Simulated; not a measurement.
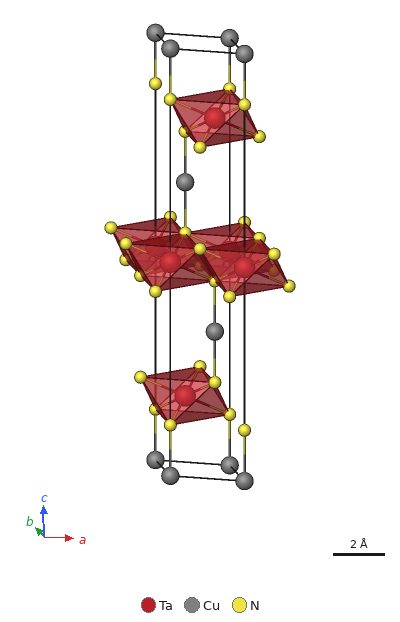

Figure 1. The structure (polyhedral view of the cell 3 times as large as that of the calculation, set on its symmetry axes, seen slightly off an axis; polyhedra are completed across the faces of the cell).

## TaCuN$_{2}$: single-point calculation (part 1 of 3)

- system: TaCuN$_{2}$ (R-3m, 4 atoms in the cell)
- method: DFT r2SCAN+U, scalar-relativistic, plane waves, PAW, Ueff = 2 eV on Ta atom 1 d; Ueff = 2 eV on Cu atom 2 d, spin-polarised

The structure derives from an entry of the Crystallography Open Database. It belongs to a series of runs on one base structure; here: random orbitals: harmonics, high filling. Figures and captions count atoms from 1; the log counts them from 0 in places.

**The input**
```yaml
crystal:
  lattice:
    - [1.56800068, 0.90528562, 5.81266905]
    - [-1.56800068, 0.90528562, 5.81266905]
    - [0.0, -1.81057123, 5.81266905]
  atoms:
    - { symbol: Ta, position: [0.5, 0.5, 0.5], spin: 1.0 }
    - { symbol: Cu, position: [0.0, 0.0, 0.0], spin: 1.0 }
    - { symbol: "N", position: [0.119, 0.119, 0.119] }
    - { symbol: "N", position: [0.881, 0.881, 0.881] }
basis:
  ecutwfc: 500
  ecutrho_ratio: 4
kpoints:
  mp_grid: { grid: [7, 7, 7] }
hamiltonian:
  xc: r2scan
  hubbard:
    sites:
      - { site: 0, l: d, u_eff: 2.0, starting_ns: [{ spin: up, occupation_matrix: s0up }, { spin: down, occupation_matrix: s0down }] }
      - { site: 1, l: d, u_eff: 2.0, starting_ns: [{ spin: up, occupation_matrix: s1up }, { spin: down, occupation_matrix: s1down }] }
    occupation_matrices:
      s0up:
        matrix:
          - [0.02, 0.0, 0.0, 0.0, 0.0]
          - [0.0, 0.97, 0.0, 0.0, 0.0]
          - [0.0, 0.0, 0.02, 0.0, 0.0]
          - [0.0, 0.0, 0.0, 0.02, 0.0]
          - [0.0, 0.0, 0.0, 0.0, 0.02]
      s0down:
        matrix:
          - [0.02, 0.0, 0.0, 0.0, 0.0]
          - [0.0, 0.02, 0.0, 0.0, 0.0]
          - [0.0, 0.0, 0.02, 0.0, 0.0]
          - [0.0, 0.0, 0.0, 0.02, 0.0]
          - [0.0, 0.0, 0.0, 0.0, 0.02]
      s1up:
        matrix:
          - [0.97, 0.0, 0.0, 0.0, 0.0]
          - [0.0, 0.97, 0.0, 0.0, 0.0]
          - [0.0, 0.0, 0.97, 0.0, 0.0]
          - [0.0, 0.0, 0.0, 0.97, 0.0]
          - [0.0, 0.0, 0.0, 0.0, 0.97]
      s1down:
        matrix:
          - [0.02, 0.0, 0.0, 0.0, 0.0]
          - [0.0, 0.97, 0.0, 0.0, 0.0]
          - [0.0, 0.0, 0.97, 0.0, 0.0]
          - [0.0, 0.0, 0.0, 0.97, 0.0]
          - [0.0, 0.0, 0.0, 0.0, 0.97]
    ns_hold: { iters: 12 }
scf:
  occupations: { method: gaussian, width: 0.05 }
  lower_state_search: "off"
  max_iter: 150
output:
  forces: true
  stress: true
  eigenvalues: true
  populations: true
  hubbard: { sites: [{ site: 0, l: d }, { site: 1, l: d }] }
  write_density: true
  write_potential: true
  elf: true
  volumetric_format: npy
magnetization:
  spin_polarized: true
```

Command:
```bash
dft run input.yaml --threads 4 --pin off --max-ram 6144MiB --backend cpu --events-out ev --progress --plain --runs-dir out
```

**What the program printed**
```
Warning: crystal.symmetry: narrowed to the stabiliser of the occupation matrices — unitary ops 12 → 4; lowered by the specified shell (site 0, l: d); largest admitted image defect 4.4e-16, smallest excluded 7.1e-1 — at a splitting's scale: the group the occupation matrices' own texture admits
basis.fft_grid_basis auto: the FFT boxes are laid along the combinations [[1, -1, 0], [0, 1, 0], [0, -1, 1]] of the cell's own vectors, 3.136, 6.088 and 3.136 Å long. The dense box has 24×45×24 points. Along the cell's own vectors, as sized, it would have 45×45×45, 3.52 times as many. Of the 12 symmetry operations that the crystal satisfies within crystal.symmetry.tolerance (time reversal apart; of a slab, those that keep its plane) the dense box along the cell's own vectors carries 12, and the one as laid loses 8 of those. basis.fft_grid_basis: typed keeps the cell's own vectors: state it where this run's energies or levels are differenced outside the engine with another run's, or held beside a run that keeps those vectors. Those combinations have planes normal to reciprocal vector 3, as the cell's own vectors have. Each planar average written beside output.write_density, output.write_potential has a row for each plane of the box: 24. The volumetric files lie along those combinations, not along the cell's own vectors: a cube or XSF file states them, and fields.json those of NumPy files.
Ta: projections on atomic orbitals take those of the free atom [Kr 4d10 4f14] 5s2 5p6 5d3 6s2, of charge +0.00 (hamiltonian.pseudopotentials.projection_atoms); the dataset's partial waves leave at most 6.0e-5 of an orbital's norm unspanned inside its sphere
Cu: projections on atomic orbitals take those of the free atom [Ne] 3s2 3p6 3d10 4s1, of charge +0.00 (hamiltonian.pseudopotentials.projection_atoms); the dataset's partial waves leave at most 2.0e-6 of an orbital's norm unspanned inside its sphere
N: projections on atomic orbitals take those of the free atom [He] 2s2 2p3, of charge +0.00 (hamiltonian.pseudopotentials.projection_atoms); the dataset's partial waves leave at most 9.3e-9 of an orbital's norm unspanned inside its sphere
Engine: dft, aarch64-unknown-linux-gnu
Pseudopotentials: kind: paw
Pseudopotential: Ta, paw, valence charge 13, recommended cutoff 500 eV (meta_gga), Ta.paw
Pseudopotential: Cu, paw, valence charge 19, recommended cutoff 500 eV (meta_gga), Cu.paw
Pseudopotential: N, paw, valence charge 5, recommended cutoff 500 eV (meta_gga), N.paw
Functional definition: r2SCAN
  parameter k0 = 0.174
  parameter k1 = 0.065
  parameter a1 = 4.9479
  exchange = r2scan_x(k0 = k0, k1 = k1, a1 = a1)
  correlation = r2scan_c
Crystal: 4 atoms, lattice volume = 49.506 Å³
Basis set: ecut = 500 eV, 1257 PW (Γ), FFT grids on a1−a2, a2, −a2+a3, exchange–correlation on 96×180×96 points (64 copies of the dense FFT grid, shifted against one another)
Bands: 27, of which v1, the nominal top of the filled ones, is band 21 counted from 1 (20 counted from 0)
Symmetry: 4 space group operations
k-points: 100 of 343
Non-local potential: Ta, projectors of the file, l = 0: 3, l = 1: 2, l = 2: 2, l = 3: 1
Non-local potential: Cu, projectors of the file, l = 0: 3, l = 1: 2, l = 2: 3, l = 3: 1
Non-local potential: N, projectors of the file, l = 0: 2, l = 1: 2, l = 2: 1
PAW form: soft (Blöchl's): semilocal exchange-correlation on the pseudo side does not see the compensation charge
PAW frozen core: Ta, regenerated for the run's functional (the file was generated under x = pbe(κ = 0.804, μ = 0.2195149727645171), c = pbe(β = 0.06672455060314922))
PAW frozen core: Cu, regenerated for the run's functional (the file was generated under x = pbe(κ = 0.804, μ = 0.2195149727645171), c = pbe(β = 0.06672455060314922))
PAW frozen core: N, regenerated for the run's functional (the file was generated under x = pbe(κ = 0.804, μ = 0.2195149727645171), c = pbe(β = 0.06672455060314922))
PAW one-centre angular grid: Ta, 590 points (default); XC on 160 Gauss nodes
PAW one-centre angular grid: Cu, 590 points (default); XC on 160 Gauss nodes
PAW one-centre angular grid: N, 302 points (default); XC on 160 Gauss nodes
Initial density: superposition of atomic densities (chi_scale 0.1, normalization cell, long waves kept (reshape's long-wave potential 0.09 eV rms))
Starting moments: Σ|m| = 2 μB on 2 of 4 sites
Initial wavefunctions: pseudopotential atomic-orbital guess
Functional: x = r2scan, c = r2scan; τ floored in thin density (d = 2e-4 eV/Å³)
```

Run time: the run behind this (4 atoms in its input) took 39 s of wall time on 4 threads of Arm Neoverse V2, with a peak memory of 0.78 GiB. The host was shared, so the time is rough. The program was a development build.
